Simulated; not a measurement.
# Rh: biaxial against axial strain, part 2 of 2

Aim: for Rh, strain the cell in the xy plane and along z independently.

DFT PBE, scalar-relativistic, plane waves, PAW. Earlier steps stand in the parts before.

## (15) Point p = -0.025, q = 0.000

Contents of input.yaml:

```yaml
crystal:
  lattice:
    - [0.0, 1.85401125, 1.90155]
    - [1.85401125, 0.0, 1.90155]
    - [1.85401125, 1.85401125, 0.0]
  atoms:
    - { symbol: Rh, position: [0.0, 0.0, 0.0] }
basis:
  ecutwfc: 420
kpoints:
  mp_grid: { grid: [22, 22, 22] }
hamiltonian:
  xc: pbe
scf:
  occupations: { method: gaussian, width: 0.15 }
output:
  forces: true
  stress: true
  eigenvalues: true
```

On the command line:

```sh
dft run input.yaml --threads 1 --pin off --max-ram 2560MiB --backend cpu --events-out ev --progress --plain --runs-dir out
```

Standard output (excerpt; [...] marks lines left out):

```text
Warning: RAYON_NUM_THREADS=1 ignored (pool sized by the plan → 1); use --threads N
[...]
Pseudopotentials: kind: paw
Pseudopotential: Rh, paw, valence charge 17, recommended cutoff 420 eV (normal), Rh.paw
Functional definition: PBE
[...]
Crystal: 1 atoms, lattice volume = 13.073 Å³
Basis set: ecut = 420 eV, 267 PW (Γ), exchange–correlation on 36×36×36 points (8 copies of the dense FFT grid, shifted against one another)
Bands: 13, of which v1, the nominal top of the filled ones, is band 9 counted from 1 (8 counted from 0)
Symmetry: 16 space group operations
Space group: I4/mmm (ITA 139), of the structure as read, at distance tolerance 2.4e-5 Å
k-points: 834 of 10648
[...]
SCF iter   1: F=—  HF=-6402.828300 eV  |F-HF|=—  |Δ(HF+E_count)|=         —  Δρ=3.22e-3  dr2=4.47e-4  ethr=1.77e-3  ⟨swp⟩=4.9  Hψ=59200  notcnv=0
[...]
SCF iter   6: F=-6402.828600 eV  HF=-6402.828600 eV  |F-HF|=6.73e-11  |Δ(HF+E_count)|=  4.92e-10  Δρ=1.66e-6  dr2=1.36e-10  ethr=2.66e-11  ⟨swp⟩=1.6  Hψ=33837  notcnv=0
[...]
SCF converged after 6 iterations
Free energy (F): -6402.828600 eV
[...]
E sigma→0 (E₀):  -6402.821668 eV
Entropy (-TS):   -0.013863 eV (-13.863 meV/atom)
Fermi energy:    23.877212 eV
[...]
--- Forces (eV/Å), atoms counted from 1 ---
  atom   1  Rh     0.00000000     0.00000000    -0.00000000
[...]
--- Stress (GPa, compression-positive) ---
       24.854982       0.000000       0.000000
        0.000000      24.854982       0.000000
        0.000000       0.000000      17.515848
  P = ⅓ Tr σ = 22.4086 GPa (224.086 kbar)
--- Band table (eV; the first three rows and the last of 834) ---
  k-point 0: bands = ["-55.1591", "-22.5668", "-22.5513", "-22.5513", "15.5430", "20.3549", "20.6520", "20.6520", "22.6229", "22.9862", "39.6280", "44.6826", "45.4968"]
[...]
```

Wall time 8.6 s (1 thread of Arm Neoverse V1, shared host); peak memory 0.41 GiB.

## (16) Point p = -0.025, q = 0.050

input.yaml, as its differences from that of step 15:

```diff
@@ -2,4 +2,4 @@
   lattice:
-    - [0.0, 1.85401125, 1.90155]
-    - [1.85401125, 0.0, 1.90155]
+    - [0.0, 1.85401125, 1.9966275]
+    - [1.85401125, 0.0, 1.9966275]
     - [1.85401125, 1.85401125, 0.0]
```

On the command line:

```sh
dft run input.yaml --threads 1 --pin off --max-ram 2560MiB --backend cpu --events-out ev --progress --plain --runs-dir out
```

Standard output (excerpt; [...] marks lines left out):

```text
Warning: RAYON_NUM_THREADS=1 ignored (pool sized by the plan → 1); use --threads N
[...]
[... 3 set-up lines as earlier in the session ...]
[...]
Crystal: 1 atoms, lattice volume = 13.726 Å³
Basis set: ecut = 420 eV, 267 PW (Γ), exchange–correlation on 40×40×36 points (8 copies of the dense FFT grid, shifted against one another)
Bands: 13, of which v1, the nominal top of the filled ones, is band 9 counted from 1 (8 counted from 0)
[... 2 set-up lines as earlier in the session ...]
k-points: 834 of 10648
[...]
SCF iter   1: F=—  HF=-6402.850327 eV  |F-HF|=—  |Δ(HF+E_count)|=         —  Δρ=3.54e-3  dr2=3.12e-4  ethr=1.77e-3  ⟨swp⟩=4.8  Hψ=59144  notcnv=0
[...]
SCF iter   6: F=-6402.850563 eV  HF=-6402.850563 eV  |F-HF|=2.36e-10  |Δ(HF+E_count)|=   2.08e-9  Δρ=2.10e-6  dr2=3.96e-10  ethr=4.05e-11  ⟨swp⟩=1.9  Hψ=34592  notcnv=0
[...]
SCF converged after 6 iterations
Free energy (F): -6402.850563 eV
[...]
E sigma→0 (E₀):  -6402.843058 eV
Entropy (-TS):   -0.015009 eV (-15.009 meV/atom)
Fermi energy:    22.431534 eV
[...]
--- Forces (eV/Å), atoms counted from 1 ---
  atom   1  Rh     0.00000000     0.00000000     0.00000000
[...]
--- Stress (GPa, compression-positive) ---
       13.649856       0.000000       0.000000
        0.000000      13.649856       0.000000
        0.000000       0.000000      -5.445449
  P = ⅓ Tr σ = 7.2848 GPa (72.848 kbar)
--- Band table (eV; the first three rows and the last of 834) ---
  k-point 0: bands = ["-56.4361", "-23.9282", "-23.8863", "-23.8863", "14.4670", "18.8202", "19.6645", "19.6645", "20.9098", "21.9222", "38.3339", "42.1909", "44.3371"]
[...]
```

Wall time 9 s (1 thread of Arm Neoverse V1, shared host); peak memory 0.41 GiB.

## (17) Point p = 0.000, q = -0.025

input.yaml, as its differences from that of step 16:

```diff
@@ -2,5 +2,5 @@
   lattice:
-    - [0.0, 1.85401125, 1.9966275]
-    - [1.85401125, 0.0, 1.9966275]
-    - [1.85401125, 1.85401125, 0.0]
+    - [0.0, 1.90155, 1.85401125]
+    - [1.90155, 0.0, 1.85401125]
+    - [1.90155, 1.90155, 0.0]
   atoms:
```

On the command line:

```sh
dft run input.yaml --threads 1 --pin off --max-ram 2560MiB --backend cpu --events-out ev --progress --plain --runs-dir out
```

Standard output (excerpt; [...] marks lines left out):

```text
[...]
SCF converged after 6 iterations
Free energy (F): -6402.866255 eV
[...]
E sigma→0 (E₀):  -6402.859031 eV
Entropy (-TS):   -0.014449 eV (-14.449 meV/atom)
Fermi energy:    23.119965 eV
[...]
--- Forces (eV/Å), atoms counted from 1 ---
  atom   1  Rh     0.00000000    -0.00000000     0.00000000
[...]
--- Stress (GPa, compression-positive) ---
       11.484972       0.000000       0.000000
        0.000000      11.484972       0.000000
        0.000000      -0.000000      17.996916
  P = ⅓ Tr σ = 13.6556 GPa (136.556 kbar)
--- Band table (eV; the first three rows and the last of 834) ---
  k-point 0: bands = ["-55.8332", "-23.2725", "-23.2725", "-23.2577", "14.9751", "19.8330", "19.8330", "20.1086", "21.9195", "22.2561", "38.9083", "44.0984", "44.0984"]
[...]
```

Wall time 8.5 s (1 thread of Arm Neoverse V1, shared host); peak memory 0.41 GiB.

## (18) p = 0.000, q = 0.025

input.yaml, as its differences from that of step 17:

```diff
@@ -2,4 +2,4 @@
   lattice:
-    - [0.0, 1.90155, 1.85401125]
-    - [1.90155, 0.0, 1.85401125]
+    - [0.0, 1.90155, 1.94908875]
+    - [1.90155, 0.0, 1.94908875]
     - [1.90155, 1.90155, 0.0]
```

On the command line:

```sh
dft run input.yaml --threads 1 --pin off --max-ram 2560MiB --backend cpu --events-out ev --progress --plain --runs-dir out
```

Standard output (excerpt; [...] marks lines left out):

```text
[...]
SCF converged after 6 iterations
Free energy (F): -6402.892525 eV
[...]
E sigma→0 (E₀):  -6402.884680 eV
Entropy (-TS):   -0.015690 eV (-15.690 meV/atom)
Fermi energy:    21.680970 eV
[...]
--- Forces (eV/Å), atoms counted from 1 ---
  atom   1  Rh     0.00000000     0.00000000    -0.00000000
[...]
--- Stress (GPa, compression-positive) ---
        1.183604       0.000000       0.000000
        0.000000       1.183604       0.000000
        0.000000       0.000000      -4.558318
  P = ⅓ Tr σ = -0.7304 GPa (-7.304 kbar)
--- Band table (eV; the first three rows and the last of 834) ---
  k-point 0: bands = ["-57.1186", "-24.6263", "-24.6131", "-24.6131", "13.9045", "18.5508", "18.8128", "18.8128", "20.5667", "20.8817", "37.5204", "42.2441", "42.9545"]
[...]
```

Wall time 8.8 s (1 thread of Arm Neoverse V1, shared host); peak memory 0.42 GiB.

## (19) At p = 0.025, q = -0.050

input.yaml, as its differences from that of step 18:

```diff
@@ -2,5 +2,5 @@
   lattice:
-    - [0.0, 1.90155, 1.94908875]
-    - [1.90155, 0.0, 1.94908875]
-    - [1.90155, 1.90155, 0.0]
+    - [0.0, 1.94908875, 1.8064725]
+    - [1.94908875, 0.0, 1.8064725]
+    - [1.94908875, 1.94908875, 0.0]
   atoms:
```

On the command line:

```sh
dft run input.yaml --threads 1 --pin off --max-ram 2560MiB --backend cpu --events-out ev --progress --plain --runs-dir out
```

Standard output (excerpt; [...] marks lines left out):

```text
[...]
SCF converged after 6 iterations
Free energy (F): -6402.852150 eV
[...]
E sigma→0 (E₀):  -6402.844545 eV
Entropy (-TS):   -0.015210 eV (-15.210 meV/atom)
Fermi energy:    22.427254 eV
[...]
--- Forces (eV/Å), atoms counted from 1 ---
  atom   1  Rh    -0.00000000     0.00000000    -0.00000000
[...]
--- Stress (GPa, compression-positive) ---
        1.536533       0.000000      -0.000000
        0.000000       1.536533      -0.000000
       -0.000000      -0.000000      18.510723
  P = ⅓ Tr σ = 7.1946 GPa (71.946 kbar)
--- Band table (eV; the first three rows and the last of 834) ---
  k-point 0: bands = ["-56.4327", "-23.9121", "-23.9121", "-23.8694", "14.4674", "19.1346", "19.1346", "19.8993", "20.9449", "21.8744", "38.3446", "42.8228", "42.8228"]
[...]
```

It took 8.9 s on 1 thread of Arm Neoverse V1, shared host; peak memory 0.41 GiB.

## (20) Point p = 0.025, q = 0.000

input.yaml, as its differences from that of step 19:

```diff
@@ -2,4 +2,4 @@
   lattice:
-    - [0.0, 1.94908875, 1.8064725]
-    - [1.94908875, 0.0, 1.8064725]
+    - [0.0, 1.94908875, 1.90155]
+    - [1.94908875, 0.0, 1.90155]
     - [1.94908875, 1.94908875, 0.0]
```

On the command line:

```sh
dft run input.yaml --threads 1 --pin off --max-ram 2560MiB --backend cpu --events-out ev --progress --plain --runs-dir out
```

Standard output (excerpt; [...] marks lines left out):

```text
Warning: RAYON_NUM_THREADS=1 ignored (pool sized by the plan → 1); use --threads N
[...]
[... 3 set-up lines as earlier in the session ...]
[...]
Crystal: 1 atoms, lattice volume = 14.448 Å³
Basis set: ecut = 420 eV, 283 PW (Γ), exchange–correlation on 40×40×40 points (8 copies of the dense FFT grid, shifted against one another)
Bands: 13, of which v1, the nominal top of the filled ones, is band 9 counted from 1 (8 counted from 0)
[... 2 set-up lines as earlier in the session ...]
k-points: 834 of 10648
[...]
SCF iter   1: F=—  HF=-6402.884348 eV  |F-HF|=—  |Δ(HF+E_count)|=         —  Δρ=2.76e-3  dr2=2.23e-4  ethr=1.77e-3  ⟨swp⟩=4.8  Hψ=59079  notcnv=0
[...]
SCF iter   6: F=-6402.884424 eV  HF=-6402.884424 eV  |F-HF|=3.76e-10  |Δ(HF+E_count)|=  5.93e-10  Δρ=2.73e-6  dr2=6.66e-10  ethr=1.88e-11  ⟨swp⟩=2.1  Hψ=34059  notcnv=0
[...]
SCF converged after 6 iterations
Free energy (F): -6402.884424 eV
[...]
E sigma→0 (E₀):  -6402.876235 eV
Entropy (-TS):   -0.016377 eV (-16.377 meV/atom)
Fermi energy:    20.996582 eV
[...]
--- Forces (eV/Å), atoms counted from 1 ---
  atom   1  Rh     0.00000000     0.00000000     0.00000000
[...]
--- Stress (GPa, compression-positive) ---
       -8.289714       0.000000       0.000000
        0.000000      -8.289714       0.000000
        0.000000       0.000000      -3.167796
  P = ⅓ Tr σ = -6.5824 GPa (-65.824 kbar)
--- Band table (eV; the first three rows and the last of 834) ---
  k-point 0: bands = ["-57.7308", "-25.2622", "-25.2622", "-25.2495", "13.3997", "18.0726", "18.0726", "18.3158", "19.9287", "20.2214", "36.8523", "41.6857", "41.6857"]
[...]
```

It took 8.9 s on 1 thread of Arm Neoverse V1, shared host; peak memory 0.42 GiB.

## (21) p = 0.025, q = 0.050

input.yaml, as its differences from that of step 20:

```diff
@@ -2,4 +2,4 @@
   lattice:
-    - [0.0, 1.94908875, 1.90155]
-    - [1.94908875, 0.0, 1.90155]
+    - [0.0, 1.94908875, 1.9966275]
+    - [1.94908875, 0.0, 1.9966275]
     - [1.94908875, 1.94908875, 0.0]
```

On the command line:

```sh
dft run input.yaml --threads 1 --pin off --max-ram 2560MiB --backend cpu --events-out ev --progress --plain --runs-dir out
```

Standard output (excerpt; [...] marks lines left out):

```text
[...]
SCF converged after 6 iterations
Free energy (F): -6402.832362 eV
[...]
E sigma→0 (E₀):  -6402.823449 eV
Entropy (-TS):   -0.017826 eV (-17.826 meV/atom)
Fermi energy:    19.695189 eV
[...]
--- Forces (eV/Å), atoms counted from 1 ---
  atom   1  Rh     0.00000000     0.00000000     0.00000000
[...]
--- Stress (GPa, compression-positive) ---
      -14.544061       0.000000       0.000000
        0.000000     -14.544061       0.000000
        0.000000      -0.000000     -19.019394
  P = ⅓ Tr σ = -16.0358 GPa (-160.358 kbar)
--- Band table (eV; the first three rows and the last of 834) ---
  k-point 0: bands = ["-58.8977", "-26.4819", "-26.4708", "-26.4708", "12.4463", "16.9073", "17.1386", "17.1386", "18.7025", "18.9764", "35.5628", "39.9687", "40.5864"]
[...]
```

It took 8.5 s on 1 thread of Arm Neoverse V1, shared host; peak memory 0.42 GiB.

## (22) At p = 0.050, q = -0.025

input.yaml, as its differences from that of step 21:

```diff
@@ -2,5 +2,5 @@
   lattice:
-    - [0.0, 1.94908875, 1.9966275]
-    - [1.94908875, 0.0, 1.9966275]
-    - [1.94908875, 1.94908875, 0.0]
+    - [0.0, 1.9966275, 1.85401125]
+    - [1.9966275, 0.0, 1.85401125]
+    - [1.9966275, 1.9966275, 0.0]
   atoms:
```

On the command line:

```sh
dft run input.yaml --threads 1 --pin off --max-ram 2560MiB --backend cpu --events-out ev --progress --plain --runs-dir out
```

Standard output (excerpt; [...] marks lines left out):

```text
[...]
SCF converged after 6 iterations
Free energy (F): -6402.837534 eV
[...]
E sigma→0 (E₀):  -6402.828823 eV
Entropy (-TS):   -0.017422 eV (-17.422 meV/atom)
Fermi energy:    20.370339 eV
[...]
--- Forces (eV/Å), atoms counted from 1 ---
  atom   1  Rh     0.00000000    -0.00000000     0.00000000
[...]
--- Stress (GPa, compression-positive) ---
      -15.217140       0.000000      -0.000000
        0.000000     -15.217140      -0.000000
       -0.000000      -0.000000      -1.801369
  P = ⅓ Tr σ = -10.7452 GPa (-107.452 kbar)
--- Band table (eV; the first three rows and the last of 834) ---
  k-point 0: bands = ["-58.2755", "-25.8390", "-25.8390", "-25.8015", "12.9472", "17.4386", "17.4386", "18.1139", "19.0572", "19.8676", "36.3251", "40.5251", "40.5251"]
[...]
```

Wall time 9.4 s (1 thread of Arm Neoverse V1, shared host); peak memory 0.42 GiB.

## (23) p = 0.050, q = 0.025

input.yaml, as its differences from that of step 22:

```diff
@@ -2,4 +2,4 @@
   lattice:
-    - [0.0, 1.9966275, 1.85401125]
-    - [1.9966275, 0.0, 1.85401125]
+    - [0.0, 1.9966275, 1.94908875]
+    - [1.9966275, 0.0, 1.94908875]
     - [1.9966275, 1.9966275, 0.0]
```

On the command line:

```sh
dft run input.yaml --threads 1 --pin off --max-ram 2560MiB --backend cpu --events-out ev --progress --plain --runs-dir out
```

Standard output (excerpt; [...] marks lines left out):

```text
[...]
SCF converged after 6 iterations
Free energy (F): -6402.790931 eV
[...]
E sigma→0 (E₀):  -6402.781615 eV
Entropy (-TS):   -0.018632 eV (-18.632 meV/atom)
Fermi energy:    19.075952 eV
[...]
--- Forces (eV/Å), atoms counted from 1 ---
  atom   1  Rh     0.00000000     0.00000000     0.00000000
[...]
--- Stress (GPa, compression-positive) ---
      -21.135224       0.000000       0.000000
        0.000000     -21.135224       0.000000
        0.000000      -0.000000     -17.121854
  P = ⅓ Tr σ = -19.7974 GPa (-197.974 kbar)
--- Band table (eV; the first three rows and the last of 834) ---
  k-point 0: bands = ["-59.4532", "-27.0556", "-27.0556", "-27.0446", "11.9959", "16.4690", "16.4690", "16.6839", "18.1234", "18.3784", "34.9411", "39.4324", "39.4324"]
[...]
```

Run time: 9.3 s. Hardware: 1 thread of Arm Neoverse V1, shared host; peak memory 0.43 GiB.

## (24) Point p = -0.025, q = -0.025

input.yaml, as its differences from that of step 23:

```diff
@@ -2,5 +2,5 @@
   lattice:
-    - [0.0, 1.9966275, 1.94908875]
-    - [1.9966275, 0.0, 1.94908875]
-    - [1.9966275, 1.9966275, 0.0]
+    - [0.0, 1.85401125, 1.85401125]
+    - [1.85401125, 0.0, 1.85401125]
+    - [1.85401125, 1.85401125, 0.0]
   atoms:
```

On the command line:

```sh
dft run input.yaml --threads 1 --pin off --max-ram 2560MiB --backend cpu --events-out ev --progress --plain --runs-dir out
```

Standard output (excerpt; [...] marks lines left out):

```text
[...]
SCF converged after 6 iterations
Free energy (F): -6402.778336 eV
[...]
E sigma→0 (E₀):  -6402.771653 eV
Entropy (-TS):   -0.013366 eV (-13.366 meV/atom)
Fermi energy:    24.654120 eV
[...]
--- Forces (eV/Å), atoms counted from 1 ---
  atom   1  Rh    -0.00000000     0.00000000     0.00000000
[...]
--- Stress (GPa, compression-positive) ---
       32.141275       0.000000       0.000000
        0.000000      32.141275      -0.000000
        0.000000       0.000000      32.141275
  P = ⅓ Tr σ = 32.1413 GPa (321.413 kbar)
--- Band table (eV; the first three rows and the last of 328) ---
  k-point 0: bands = ["-54.4703", "-21.8277", "-21.8277", "-21.8277", "16.1286", "21.1914", "21.1914", "21.1914", "23.5428", "23.5428", "40.3484", "46.0888", "46.0888"]
[...]
```

Run time: 3.4 s. Hardware: 1 thread of Arm Neoverse V1, shared host; peak memory 0.32 GiB.

## (25) Point p = -0.025, q = 0.025

input.yaml, as its differences from that of step 24:

```diff
@@ -2,4 +2,4 @@
   lattice:
-    - [0.0, 1.85401125, 1.85401125]
-    - [1.85401125, 0.0, 1.85401125]
+    - [0.0, 1.85401125, 1.94908875]
+    - [1.85401125, 0.0, 1.94908875]
     - [1.85401125, 1.85401125, 0.0]
```

On the command line:

```sh
dft run input.yaml --threads 1 --pin off --max-ram 2560MiB --backend cpu --events-out ev --progress --plain --runs-dir out
```

Standard output (excerpt; [...] marks lines left out):

```text
[...]
SCF converged after 6 iterations
Free energy (F): -6402.851275 eV
[...]
E sigma→0 (E₀):  -6402.844107 eV
Entropy (-TS):   -0.014336 eV (-14.336 meV/atom)
Fermi energy:    23.137063 eV
[...]
--- Forces (eV/Å), atoms counted from 1 ---
  atom   1  Rh     0.00000000     0.00000000     0.00000000
[...]
--- Stress (GPa, compression-positive) ---
       18.752951       0.000000       0.000000
        0.000000      18.752951       0.000000
        0.000000       0.000000       5.062044
  P = ⅓ Tr σ = 14.1893 GPa (141.893 kbar)
--- Band table (eV; the first three rows and the last of 834) ---
  k-point 0: bands = ["-55.8138", "-23.2662", "-23.2366", "-23.2366", "14.9899", "19.5656", "20.1441", "20.1441", "21.7453", "22.4462", "38.9580", "43.3890", "44.9136"]
[...]
```

It took 9 s on 1 thread of Arm Neoverse V1, shared host; peak memory 0.41 GiB.

## (26) At p = 0.025, q = -0.025

input.yaml, as its differences from that of step 25:

```diff
@@ -2,5 +2,5 @@
   lattice:
-    - [0.0, 1.85401125, 1.94908875]
-    - [1.85401125, 0.0, 1.94908875]
-    - [1.85401125, 1.85401125, 0.0]
+    - [0.0, 1.94908875, 1.85401125]
+    - [1.94908875, 0.0, 1.85401125]
+    - [1.94908875, 1.94908875, 0.0]
   atoms:
```

On the command line:

```sh
dft run input.yaml --threads 1 --pin off --max-ram 2560MiB --backend cpu --events-out ev --progress --plain --runs-dir out
```

Standard output (excerpt; [...] marks lines left out):

```text
[...]
SCF converged after 6 iterations
Free energy (F): -6402.880501 eV
[...]
E sigma→0 (E₀):  -6402.872641 eV
Entropy (-TS):   -0.015719 eV (-15.719 meV/atom)
Fermi energy:    21.695216 eV
[...]
--- Forces (eV/Å), atoms counted from 1 ---
  atom   1  Rh    -0.00000000     0.00000000     0.00000000
[...]
--- Stress (GPa, compression-positive) ---
       -3.924084       0.000000       0.000000
        0.000000      -3.924084       0.000000
        0.000000       0.000000       6.901606
  P = ⅓ Tr σ = -0.3155 GPa (-3.155 kbar)
--- Band table (eV; the first three rows and the last of 834) ---
  k-point 0: bands = ["-57.0993", "-24.6062", "-24.6062", "-24.5791", "13.9182", "18.5858", "18.5858", "19.0839", "20.4285", "21.0316", "37.5704", "42.2484", "42.2484"]
[...]
```

It took 9.2 s on 1 thread of Arm Neoverse V1, shared host; peak memory 0.42 GiB.

## (27) At p = 0.025, q = 0.025

input.yaml, as its differences from that of step 26:

```diff
@@ -2,4 +2,4 @@
   lattice:
-    - [0.0, 1.94908875, 1.85401125]
-    - [1.94908875, 0.0, 1.85401125]
+    - [0.0, 1.94908875, 1.94908875]
+    - [1.94908875, 0.0, 1.94908875]
     - [1.94908875, 1.94908875, 0.0]
```

On the command line:

```sh
dft run input.yaml --threads 1 --pin off --max-ram 2560MiB --backend cpu --events-out ev --progress --plain --runs-dir out
```

Standard output (excerpt; [...] marks lines left out):

```text
[...]
SCF converged after 6 iterations
Free energy (F): -6402.867318 eV
[...]
E sigma→0 (E₀):  -6402.858776 eV
Entropy (-TS):   -0.017085 eV (-17.085 meV/atom)
Fermi energy:    20.330258 eV
[...]
--- Forces (eV/Å), atoms counted from 1 ---
  atom   1  Rh    -0.00000000     0.00000000    -0.00000000
[...]
--- Stress (GPa, compression-positive) ---
      -11.773993       0.000000       0.000000
        0.000000     -11.773993      -0.000000
       -0.000000       0.000000     -11.773993
  P = ⅓ Tr σ = -11.7740 GPa (-117.740 kbar)
--- Band table (eV; the first three rows and the last of 328) ---
  k-point 0: bands = ["-58.3296", "-25.8829", "-25.8829", "-25.8829", "12.9098", "17.5913", "17.5913", "17.5913", "19.4449", "19.4449", "36.1848", "41.1324", "41.1324"]
[...]
```

Wall time 3.5 s (1 thread of Arm Neoverse V1, shared host); peak memory 0.33 GiB.

## (28) Results of the scan

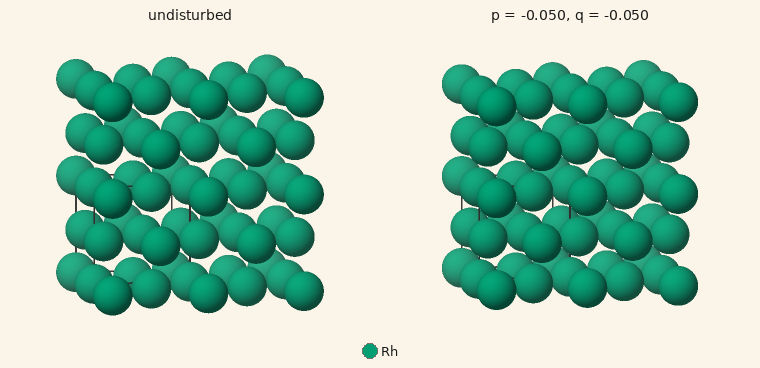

The undisturbed cell and the costliest point of the scan, at one scale, with neighbouring cells.

Energy above the undisturbed cell in meV/atom; points alike by symmetry are filled in, and a dash was not computed:

```csv
p \ q,-0.050,-0.025,0.000,0.025,0.050
-0.050,411.2,294.9,215.1,166.8,145.0
-0.025,195.6,113.1,62.9,40.2,40.9
0.000,78.6,25.2,0.0,-1.0,18.4
0.025,39.3,11.0,7.1,24.2,59.1
0.050,60.6,53.9,68.2,100.5,148.3
```

Pressure in GPa:

```csv
p \ q,-0.050,-0.025,0.000,0.025,0.050
-0.050,70.5,56.4,44.3,34.1,25.4
-0.025,43.6,32.1,22.4,14.2,7.3
0.000,23.0,13.7,5.8,-0.7,-6.2
0.025,7.2,-0.3,-6.6,-11.8,-16.0
0.050,-4.7,-10.7,-15.7,-19.8,-23.1
```

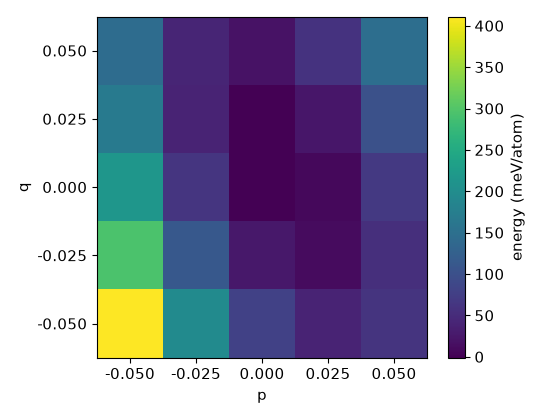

The energy map; blank cells were not computed.

## (29) Outcome

This closing draws on all 2 parts.

```
                         quantity                                        value
                    highest point  411.2 meV/atom at (p, q) = (-0.050, -0.050)
lowest point away from the origin              -1.0 meV/atom at (0.000, 0.025)
```

Of the points run, the lowest is (0.000, 0.025), 1.0 meV/atom below the undisturbed cell, which was taken as given and not relaxed at this level. At |p| = |q| = 0.050, points where p and q have the same sign cost 279.7 meV/atom on average, those of opposite sign 102.8: stretching in the plane is cheaper with a contraction along z.
